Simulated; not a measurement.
# Geometry relaxation, with input and output: H$_{2}$

The run: geometry relaxation of H$_{2}$. Method and program: RKS PBE0-D4/def2-TZVP.

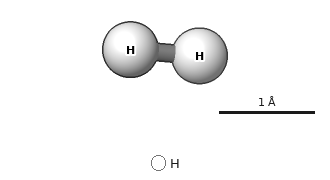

The starting structure (ball-and-stick view, seen at an oblique angle).

The input
```yaml
crystal:
  periodic: [false, false, false]
  atoms:
    - {symbol: H, position_ang: [0.742737, -0.712172, -2.318242]}
    - {symbol: H, position_ang: [1.115999, -0.067173, -2.266560]}
basis:
  gaussian: {orbitals: def2-TZVP}
hamiltonian: {xc: pbe0, dispersion: d4}
relax: {f_tol: 0.005, max_steps: 200}
```

Hardware: 4 threads of Arm Neoverse V1, 23 GiB of memory available, shared host.

Run as:
```bash
dft run in.yaml --threads 4 --pin off --events-out ev --progress --plain --max-ram 9574MiB
```

The program's output
```
Functional definition: PBE0
  name "PBE0"
  cite "Adamo & Barone, J. Chem. Phys. 110, 6158 (1999) doi:10.1063/1.478522"
  cite "Perdew, Burke & Ernzerhof, Phys. Rev. Lett. 77, 3865 (1996) doi:10.1103/PhysRevLett.77.3865"
  parent pbe
  parameter a = 0.25
  parameter kappa = 0.804
  parameter beta = 0.06672455060314922
  exchange = (1 - a)*pbe_x(kappa = kappa, mu = beta*pi^2/3) + a*exact_x
  correlation = pbe_c(beta = beta)
88 factors; their error is unknown
mean field evaluation 1: about -31.7045 eV, gradient 5.0e0 eV
mean field evaluation 2: about -31.7888 eV, gradient 7.3e-1 eV
mean field evaluation 4: about -31.7886 eV, gradient 6.0e-2 eV
mean field evaluation 8: about -31.7886 eV, gradient 1.7e-5 eV
mean field -31.78863818 eV, -1.1682109060 hartree, gradient 1.7e-5 eV, S^2 0.000000; 0 other end points of the search recorded, 0 dependent functions left out
the calculation of the forces begins
reference -31.78865405 eV, -1.1682114892 hartree; 1, 1 occupied and 11, 11 virtual orbitals, 88 factors
relax step   1: F+E_penalty+E_count = -31.79024502 eV  Δ(F+E_penalty+E_count) = +0.000e0 eV  max|allowed force component| = 2.768e-2 eV/Å  Δτ_max = 0.0000 Å  (15 SCF iters, accepted)
these checks for a lower state are left out or cut short: starts, cluster_reference, orbital_swaps, neighbouring_geometries, increment
88 factors; their error is unknown
mean field -31.78865274 eV, -1.1682114412 hartree, gradient 6.3e-5 eV, S^2 0.000000; 0 other end points of the search recorded, 0 dependent functions left out
the calculation of the forces begins
reference -31.78866861 eV, -1.1682120241 hartree; 1, 1 occupied and 11, 11 virtual orbitals, 88 factors
relax step   2: F+E_penalty+E_count = -31.79025929 eV  Δ(F+E_penalty+E_count) = -1.427e-5 eV  max|allowed force component| = 6.897e-4 eV/Å  Δτ_max = 0.0004 Å  (12 SCF iters, accepted)
88 factors; their error is unknown
mean field evaluation 16: about -31.7887 eV, gradient 6.3e-5 eV
mean field -31.78865274 eV, -1.1682114412 hartree, gradient 6.3e-5 eV, S^2 0.000000; 1 other end points of the search recorded, 0 dependent functions left out
the calculation of the forces begins
reference -31.78866861 eV, -1.1682120241 hartree; 1, 1 occupied and 11, 11 virtual orbitals, 88 factors
Total energy: -31.79027515 eV, -1.1682710636 hartree
Atom 0 at     0.742954    -0.711797    -2.318212 Å, force     0.000399     0.000690     0.000055 eV/Å
Atom 1 at     1.115782    -0.067548    -2.266590 Å, force    -0.000399    -0.000690    -0.000055 eV/Å
Dipole moment:    -0.000000    -0.000000     0.000000 e Å
```

Trajectory as extended XYZ (Å, eV, eV/Å), 2 frames, from step=1 to step=2
```
2
Properties=species:S:1:pos:R:3:forces:R:3 step=1 energy=-31.79024
H     0.7427   -0.7122   -2.3182    0.0160   0.0277   0.0022
H     1.1160   -0.0672   -2.2666   -0.0160  -0.0277  -0.0022
2
Properties=species:S:1:pos:R:3:forces:R:3 step=2 energy=-31.79026
H     0.7430   -0.7118   -2.3182    0.0004   0.0007   0.0001
H     1.1158   -0.0675   -2.2666   -0.0004  -0.0007  -0.0001
```

Results in brief

| quantity | value |
| --- | --- |
| outcome | converged |
| total energy | −31.7903 eV |
| mean-field energy | −31.7887 eV |
| dispersion energy | −0.0016 eV |
| SCF solution under orbital rotations | stable |
| largest force (length of the vector) at the end | 0.001 eV/Å |
| dipole moment | 0.00 D |
| peak memory | 0.52 GiB |

Timing: the PBE0-D4/def2-TZVP relaxation behind this (2 atoms in its input) took 0.15 s of wall time on 4 threads of Arm Neoverse V1. The machine was shared, and the program was a development build.
